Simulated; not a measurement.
# Formation energy and levels of the hydrogen on a lattice site H_O in SiO2 (P3_121), part 2 of 2

Wanted: the transition levels of a hydrogen on a lattice site in SiO2 (P3_121), from a cell of 72 host atoms with 1 O taken out and 1 H put in.

Place-levels on r2SCAN runs: charge-transition levels and formation energies with image-charge correction and potential alignment at the atomic sites; PAW set soft_1.

So far. Step 3 (place-levels, r2SCAN): Under r2SCAN the gap is 6.60 eV, (+2/+1) 0.00 (with band filling), (+1/0) 4.10, (0/−1) 4.52 eV.

## (4) The same at the relaxations' own k-points

The relaxations' own energies give the levels at their sampling, for comparison.

File levels.relax_mesh.yaml:

```yaml
host:
  run: host.relax.run
states: [qm1.relax.run, q0_M1.relax.run, qp1.relax.run, qp2_M1.relax.run]
chemical_potentials:
  O:
    energy: -565.989614
    dataset: <sha256 of the dataset>
  H:
    energy: -15.945394
    dataset: "<sha256 of the dataset>"
```

On the command line:

```
> dft place-levels levels.relax_mesh.yaml -- --threads 8 --pin off --max-ram 22609MiB
```

Numbers of over 12 decimals in the logs are rounded to 6 here.

The program printed:

```text
[...]
(+1/0) 4.104 eV above the valence edge, 2.498 eV under the conduction edge
(0/-1) 4.518 eV above the valence edge, 2.084 eV under the conduction edge
formation energy of charge +2: +3.015 eV with the Fermi level at the valence edge
formation energy of charge +1: +3.015 eV with the Fermi level at the valence edge
formation energy of charge 0: +7.118 eV with the Fermi level at the valence edge
formation energy of charge -1: +11.636 eV with the Fermi level at the valence edge
  edges by r2scan, gap 6.602 eV; the host is sampled to repeats of 14.64 Å
[... the lines on each state left out ...]
```

It took 0.35 s on 8 threads of Arm Neoverse V2, shared host.

Levels between neighbouring charges, in eV above the valence top:

|  | gap (eV) | (+2/+1) | (+1/0) | (0/−1) |
| --- | --- | --- | --- | --- |
| one point at (¼, ¼, ¼) | 6.60 | 0.00 | 4.10 | 4.52 |
| a 2×2×2 shifted mesh | 6.60 | 0.00 | 4.10 | 4.52 |

Going from one point at (¼, ¼, ¼) to a 2×2×2 shifted mesh moves the levels that carry no band-filling term by up to 0.00 eV and formation energies against the elements by up to 0.01 eV; band-filling terms, which differ between samplings, are in these energies.

## (5) place-levels, PBEsol

PBEsol on the same structure is run to see how far the result rests on the functional, though not on the errors that semilocal functionals share; the sampling changes too, to one point at (¼, ¼, ¼), so differences hold both changes.

File qm1.pbesol/input.yaml:

```yaml
crystal:
  checkpoint: "../qm1.relax.run"
  host: checkpoint
total_charge: -1
basis:
  ecutwfc: 420
  xc_grid: 2
hamiltonian:
  xc: pbesol
  pseudopotentials: { kind: paw, paw: { folder: soft_1 }, xc_functional: pbe }
kpoints:
  mp_grid: { grid: [1, 1, 1], shift: [0.25, 0.25, 0.25] }
scf:
  occupations: { method: fermi_dirac, width: 0.01 }
  max_iter: 60
output:
  forces: true
  eigenvalues: true
  charged_corrections:
    epsilon: [2.49, 2.49, 2.52]
    static_epsilon: [4.64, 4.64, 4.86]
    defect_position: [0.293394, 0.427913, 0.558959]
  eigenstates: { localisation: true }
  populations: true
  band_densities: [{ bands: [v1, v1] }, { bands: [c1, c1] }]
  write_density: true
  write_potential: true
  volumetric_format: npy
checkpoint:
  write: "../qm1.pbesol.run"
  compress: false
  write_wavefunctions: false
  write_every: 100000
```

Elapsed: 98 s, on 8 threads; peak memory 1.6 GiB; 2 min of CPU time.

File levels.pbesol.yaml:

```yaml
host:
  run: host.pbesol.run
  levels_from: { run: edges.pbesol.run }
states: [qm1.pbesol.run, q0_M1.pbesol.run, qp1.pbesol.run, qp2_M1.pbesol.run]
geometry_from:
  qm1.pbesol.run: qm1.relax.run
  q0_M1.pbesol.run: q0_M1.relax.run
  qp1.pbesol.run: qp1.relax.run
  qp2_M1.pbesol.run: qp2_M1.relax.run
  host.pbesol.run: host.relax.run
chemical_potentials:
  O:
    energy: -558.291301
    dataset: <sha256 of the dataset>
  H:
    energy: -15.609228
    dataset: "<sha256 of the dataset>"
```

On the command line:

```
> dft place-levels levels.pbesol.yaml -- --threads 8 --pin off --max-ram 22609MiB
```

The program printed:

```text
[...]
(+1/0) 3.791 eV above the valence edge, 2.036 eV under the conduction edge
(0/-1) 3.913 eV above the valence edge, 1.913 eV under the conduction edge
formation energy of charge +2: +3.009 eV with the Fermi level at the valence edge
formation energy of charge +1: +3.009 eV with the Fermi level at the valence edge
formation energy of charge 0: +6.799 eV with the Fermi level at the valence edge
formation energy of charge -1: +10.712 eV with the Fermi level at the valence edge
  edges by pbesol of host.levels_from (edges.pbesol.run), its mesh sampled to repeats of 27.08 Å (the valence edge +0.052 eV and the conduction edge -0.817 eV from those of the host's own run), gap 5.827 eV; the host is sampled to repeats of 14.64 Å
[... the lines on each state left out ...]
```

Run time: 0.32 s. Hardware: 8 threads.

Under PBEsol the gap is 5.83 eV, (+2/+1) 0.00 (with band filling), (+1/0) 3.79, (0/−1) 3.91 eV.

## (6) The ladder

Levels between neighbouring charges, in eV above each run's own valence top:

|  | gap (eV) | (+2/+1) | (+1/0) | (0/−1) | CPU time a state at this stage (restarts are quicker than cold starts) |
| --- | --- | --- | --- | --- | --- |
| r2SCAN, 2×2×2 shifted mesh | 6.60 | 0.00 | 4.10 | 4.52 | 15 min |
| PBEsol on r2SCAN structures, (¼, ¼, ¼) | 5.83 | 0.00 | 3.79 | 3.91 | 3.5 min |

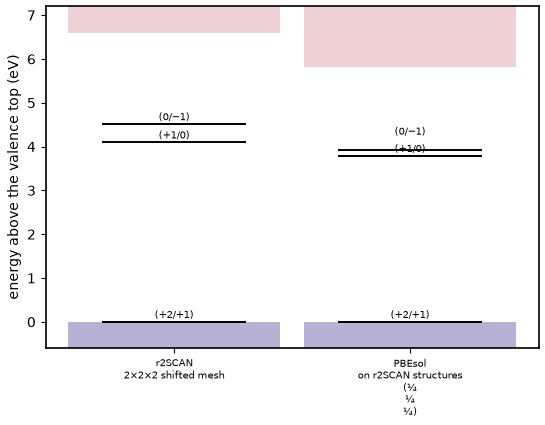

Levels between stable charges at each rung, each against its own band edges (shaded).

## (7) Outcome

| Quantity | Value |
| --- | --- |
| gap of the host | 6.60 eV (r2SCAN) |
| level (plus 2/plus 1) | 0.00 eV above the valence top (-0.76 eV above the valence top without the band-filling term) |
| level (plus 1/0) | 4.10 eV above the valence top |
| level (0/minus 1) | 4.52 eV above the valence top |
| lowest of the charges placed, just above the valence top (0.02 eV) | +1 |
| lowest of the charges placed, just below the conduction bottom (0.02 eV) | −1 |
| lowest formation energy at mid-gap of the charges run, elemental references | 6.32 eV |

In words: Of the charges placed (−1, 0, +1 and +2), the lowest changes at 4.10 eV (+1/0) and 4.52 eV (0/−1) above the valence top, in a gap of 6.60 eV. Charges below −1 were not placed, so these runs say nothing of levels that involve them. States placed: +2 at 1 μB; +1 at 0 μB; 0 at 1 μB; −1 at 0 μB. Other spin states or structures, where not listed, weren't placed. The program finds carriers beyond a band edge of the host and adds a band-filling term at charge +2 (-0.76 eV); steps to such a charge show no bound level, and a defect level inside a band would be read the same way. At charge −1 the atom put in ends up to 1.4 Å from its starting place, so the name tells the start alone and the levels can join different sites. H is taken at its element; compounds, which aren't counted here, bound the chemical potentials and would shift these formation energies. Going from one point at (¼, ¼, ¼) to a 2×2×2 shifted mesh moves the levels that carry no band-filling term by up to 0.00 eV and formation energies against the elements by up to 0.01 eV; band-filling terms, which differ between samplings, are in these energies. The program doubts the alignment of potentials for at least one state, a sign that the cell is small. What this leaves open: r2SCAN makes the gap too small and tends to spread out bound carriers; where a gas molecule sets a chemical potential or the host's formation energy, its binding is uncorrected; force components of up to 0.12 eV/Å remain in a run at the final settings.

[Logs are printed without paths, hosts, clocks, repeated set-up lines and the standing remarks that a program may print on its own settings, such as how far it seeks lower states.]

[Hosts, paths, dates, database ids (printed as entryN), source tags and the programs' standing remarks are cut or masked in the printed files.]

[Where a table of states has a column of steps, it counts the stored structures, which are thinned; the runs took as many ionic steps or more.]

[A defect's name tells the site on which it was built; relaxed atoms can leave that site.]

[For some hosts the program warned that the k-mesh of the response run may be too coarse for force constants and the static dielectric constant; such warnings are not shown here.]
